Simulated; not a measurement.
# How LiH expands on heating

LiH (space group Fm3̄m, No. 225); a = 3.878 Å. Computed with PBE+D3(BJ) phonons from Quantum ESPRESSO in the quasi-harmonic approximation.

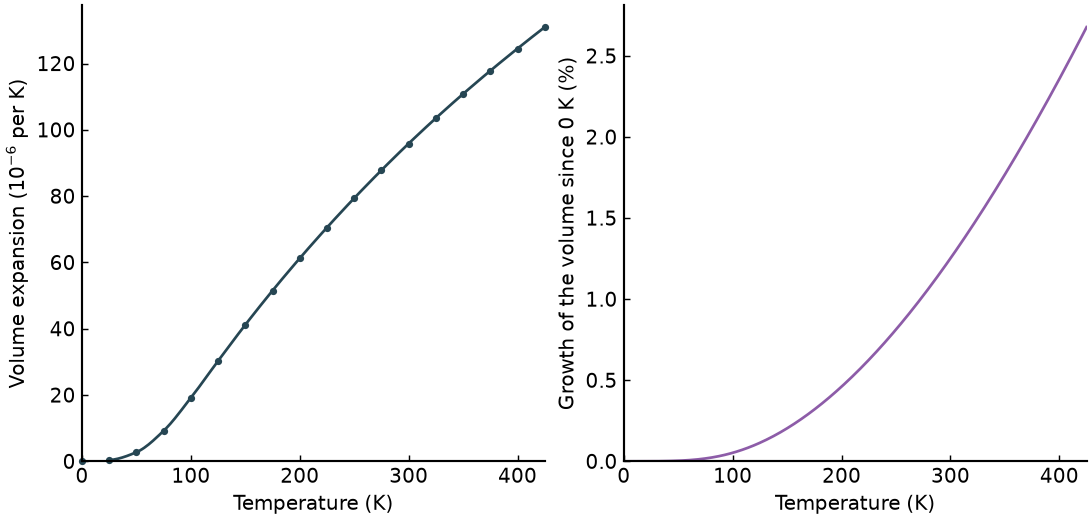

At 300 K the volume grows by 95.9 × 10⁻⁶ per kelvin, which is 32.0 × 10⁻⁶ for a length. From 0 to 425 K the volume grows by 2.68 % in all. The quasi-harmonic approximation behind this lets the phonons depend on the volume and on nothing else, which fails near melting.

Measured cost of this study's runs, whether or not they are used above (PBE+D3(BJ), LiH, cutoff 45 Ry), on shared hosts:

| program | run | atoms | k-mesh | supercell | hardware | runs | wall time |
| --- | --- | --- | --- | --- | --- | --- | --- |
| Quantum ESPRESSO's pw.x | SCF | 2 | 8×8×8 | – | 8 MPI ranks of Arm Neoverse V1 | 1 | 1.1 s |
| Quantum ESPRESSO's pw.x | cell relaxation | 2 | 10×10×10 | – | 8 MPI ranks of Arm Neoverse V1 | 1 | 3.4 s |
| Quantum ESPRESSO's pw.x | SCF | 2 | 12×12×12 | – | 8 MPI ranks of Arm Neoverse V1 | 6 | 1.2 to 1.3 s each |
| Quantum ESPRESSO's ph.x | phonons by linear response | 2 | 12×12×12 | – | 8 MPI ranks of Arm Neoverse V1 | 6 | 7.8 to 8 s each |
| Quantum ESPRESSO's pw.x | SCF | 128 in the unit cell | 2×2×2 | 4×4×4 | 4 MPI ranks of Arm Neoverse V1 | 7 | 13 to 17 min each |
| Quantum ESPRESSO's d3hess.x | Hessian of the dispersion term | 2 | 12×12×12 | – | 1 thread of Arm Neoverse V1 | 4 | 2.5 to 2.7 s each |

Each time is that of one step. Some steps read the files of earlier runs, which need not all be listed here.

[This study's Quantum ESPRESSO runs used version 7.5.]
